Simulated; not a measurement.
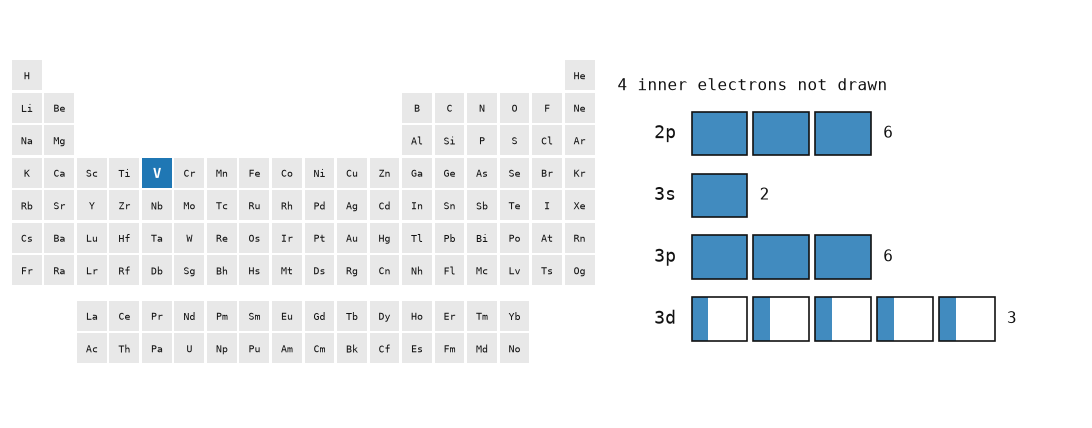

Left, the place of vanadium in the periodic table; right, the outer shells as the input fills them: a box for each of the 2l + 1 orbitals, shaded by the share of the shell that is filled, with the electron count at the right.

# Atomic calculation for V²⁺

V²⁺ (Z = 23, 21 electrons) in the configuration [Ar] 3d3 (high spin). Computed at this level: scalar-relativistic Kohn-Sham, LDA (Slater exchange, Perdew-Wang correlation), spin-polarised, spherical densities, finite nucleus (the in-house radial solver).

### The input
```
Z 23
configuration [Ar] 3d3
relativity scalar-relativistic
functional lda,pw
spin polarised
nucleus finite rms 3.6002 fm
c 137.035999084
```

Energies in input and log are in hartree, lengths in bohr (the nuclear radius in fm).

Hardware: 1 CPU thread, shared host.

The run was one of a batch that the task file lists, launched with:
```bash
python <driver script> task.json out
```

### The program's output
```
1s      1   1.0000        -197.25619212
2s      1   1.0000         -22.69969119
2p      1   3.0000         -19.08595924
3s      1   1.0000          -3.21510448
3p      1   3.0000          -2.26350605
3d      1   3.0000          -0.82815866
1s      2   1.0000        -197.25643963
2s      2   1.0000         -22.65875016
2p      2   3.0000         -19.05410335
3s      2   1.0000          -3.11046070
3p      2   3.0000          -2.16087208
3d      2   0.0000          -0.73340673
Etot -946.3040548505927
Ekin 954.5958689966192
Encl -2241.843346127098
Eh 383.7962900731796
Exc -42.85286779329353
err 3.994251756594173e-09
it 15
```

### Orbitals

| orbital | occupation | energy (eV) | ⟨r⟩ (bohr) | outer maximum (bohr) |
| --- | --- | --- | --- | --- |
| 1s down | 1 | −5367.6 | 0.06657 | 0.0436 |
| 1s up | 1 | −5367.6 | 0.06657 | 0.0436 |
| 2s up | 1 | −617.690 | 0.3092 | 0.256 |
| 2s down | 1 | −616.576 | 0.3089 | 0.256 |
| 2p up | 3 | −519.355 | 0.2747 | 0.208 |
| 2p down | 3 | −518.489 | 0.2742 | 0.208 |
| 3s up | 1 | −87.487 | 0.9500 | 0.820 |
| 3s down | 1 | −84.640 | 0.9519 | 0.820 |
| 3p up | 3 | −61.593 | 1.015 | 0.844 |
| 3p down | 3 | −58.800 | 1.019 | 0.845 |
| 3d up | 3 | −22.535 | 1.302 | 0.881 |
| 3d down | 0 | −19.957 | 1.345 | 0.890 |

### Slater integrals of the outer shells (hartree)

| integral | value |
| --- | --- |
| F0(3d,3d) | 0.7107 |
| F2(3d,3d) | 0.3259 |
| F4(3d,3d) | 0.2021 |
| F0(3d,3p) | 0.7879 |
| F2(3d,3p) | 0.3686 |
| G1(3d,3p) | 0.4596 |
| G3(3d,3p) | 0.2760 |
| F0(3d,3s) | 0.8093 |
| G2(3d,3s) | 0.3466 |
| F0(3d,2p) | 1.0031 |
| F2(3d,2p) | 0.1709 |
| G1(3d,2p) | 0.1195 |
| G3(3d,2p) | 0.0676 |
| F0(3p,3p) | 0.8905 |
| F2(3p,3p) | 0.4451 |
| F0(3p,3s) | 0.9180 |
| G1(3p,3s) | 0.6083 |
| F0(3p,2p) | 1.2144 |
| F2(3p,2p) | 0.2350 |
| G0(3p,2p) | 0.0924 |

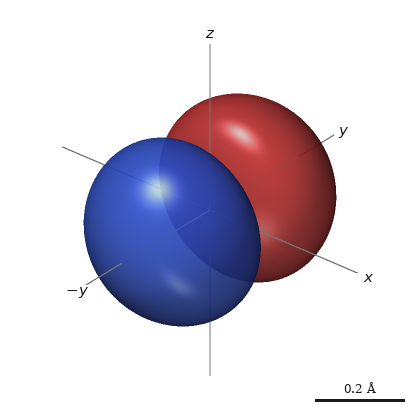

The 2p(y) orbital of down spin. The radial function comes from the spherical calculation and is multiplied by a real spherical harmonic; the overall sign is chosen so that the largest lobe of P(r) is positive; at the scalar-relativistic level it is the large component. The surface of constant |ψ| that holds about 95 % of the electron is drawn, red where ψ is positive and blue where it is negative. It has the nodal plane xz and no radial node. The maximum of P² lies at 0.208 bohr, ⟨r⟩ = 0.274 bohr, 90 % of the charge lies within 0.451 bohr, and the eigenvalue is −518.5 eV, with 3 electrons in the shell for this spin.

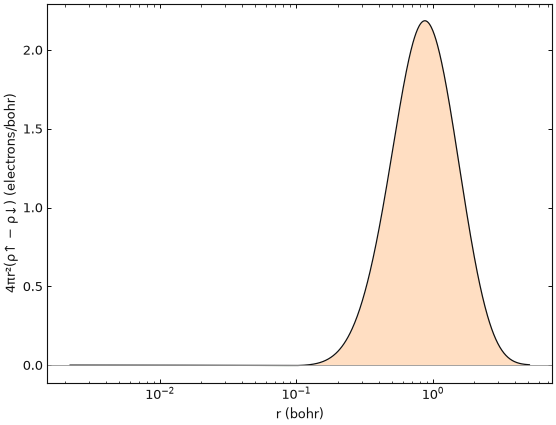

The radial spin density. The curve integrates to 3 unpaired electrons, held by 3d (+3). Its largest value, 2.18 electrons/bohr, lies near r = 0.87 bohr. Regions of the opposite sign are negligible.

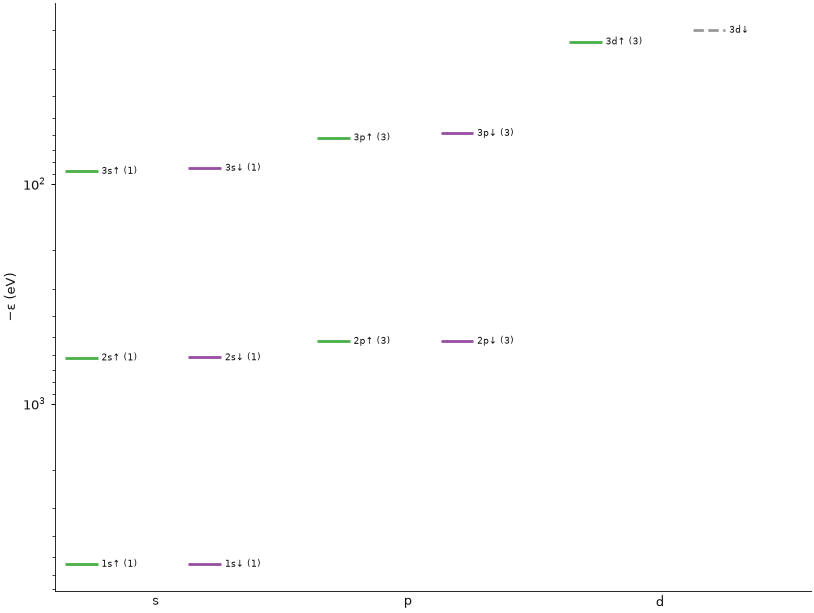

The occupied levels and a few empty ones, on a logarithmic scale of binding energy, are drawn by angular momentum (occupations in brackets, up spins at the left of each column and down spins at the right, empty levels dashed). The highest occupied level is 3d up at −22.5 eV. The highest 5 occupied levels, from the top down, are 3d up (−22.5 eV), 3p down (−58.8 eV), 3p up (−61.6 eV), 3s down (−84.6 eV), 3s up (−87.5 eV). The lowest empty level drawn is 3d down at −20.0 eV. The largest exchange splitting (down less up) among the shells drawn in both spins is that of 3s, 2.85 eV. The measured ionisation energy (NIST) is 29.3 eV; minus the highest level, 22.5 eV, lies 23 % below it, as is usual for a semilocal functional, whose potential decays too fast.

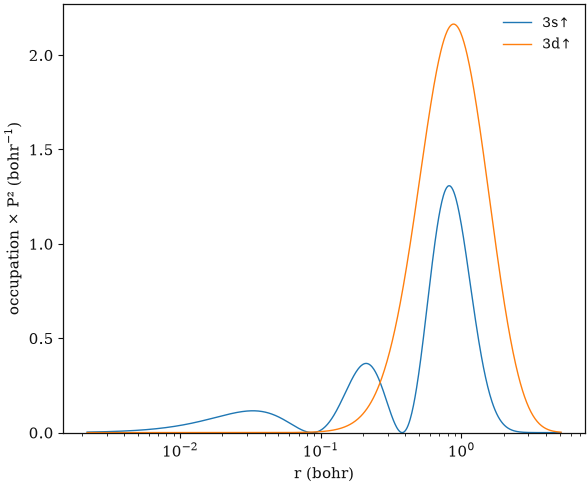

The radial probability densities P² of 3d up and 3s up, each times its occupation. 3s up: outer maximum at 0.820 bohr, ⟨r⟩ = 0.950 bohr, 2 nodes, eigenvalue −87.5 eV; 3d up: outer maximum at 0.881 bohr, ⟨r⟩ = 1.30 bohr, 0 nodes, eigenvalue −22.5 eV.

### Key numbers

| quantity | value |
| --- | --- |
| outcome | converged |
| total energy | −946.304055 hartree |
| kinetic energy | 954.595869 hartree |
| electron–nucleus energy | −2241.8433 hartree |
| Hartree energy | 383.796290 hartree |
| exchange–correlation energy | −42.852868 hartree |
| radius at density 0.001 e/bohr³ | 3.12 bohr |
| SCF iterations | 15 |
| wall time | 3.6 s |
